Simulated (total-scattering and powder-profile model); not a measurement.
# Reading crystallite size from peak widths: BrCl

BrCl (space group Cmc2₁, No. 36), a = 8.051 Å, b = 5.030 Å and c = 7.821 Å (computed by DFT). The lines were simulated for Cu Kα₁ and Kα₂ radiation with everything equal but the crystallites: large ones, ones of 50 nm and 8 nm, and ones with a microstrain of 0.2 %. The left panel shows the shape that the simulation gives one line, without its neighbours; the right one shows the widths of all lines. All widths are those of the Kα₁ line alone; the Kα₂ line beside it widens the peak that is measured.

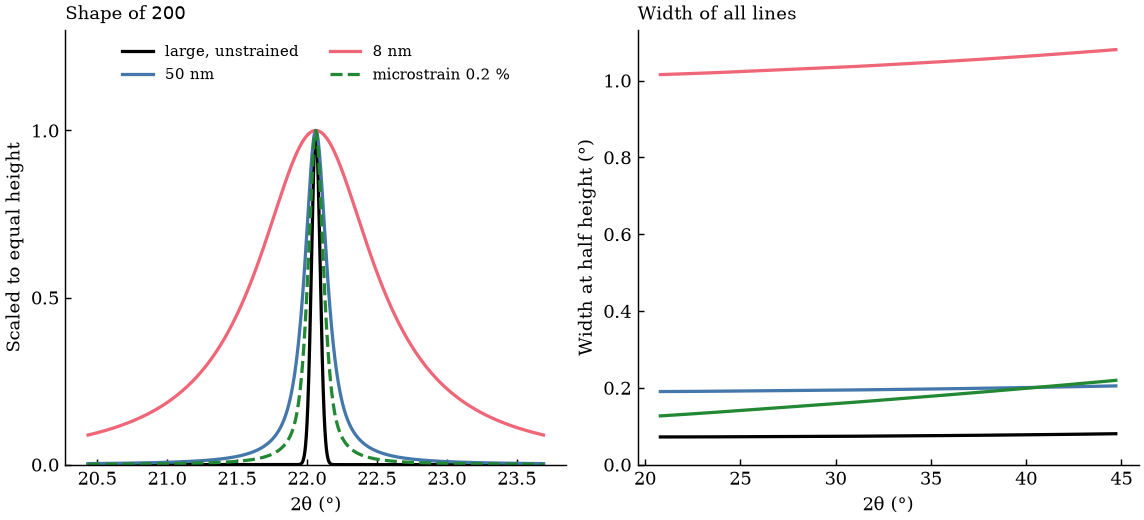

(200) at 22.1° is 0.072° wide for large, unstrained crystallites, which is the instrument's share, and 1.018° for crystallites of 8 nm. Scherrer's formula D = 0.9λ/(β cos θ), with the difference of 0.945° as β, gives 8.6 nm, close to the 8 nm put in. Microstrain, a spread of the lattice constants, broadens lines by 4ε tan θ and so acts most at high angles (0.127° to 0.220° wide over this range at 0.2 %), while the size broadens them by 1/cos θ, nearly evenly at low angles. That difference tells the two apart. The run says nothing on whether this crystal structure is the stable one.
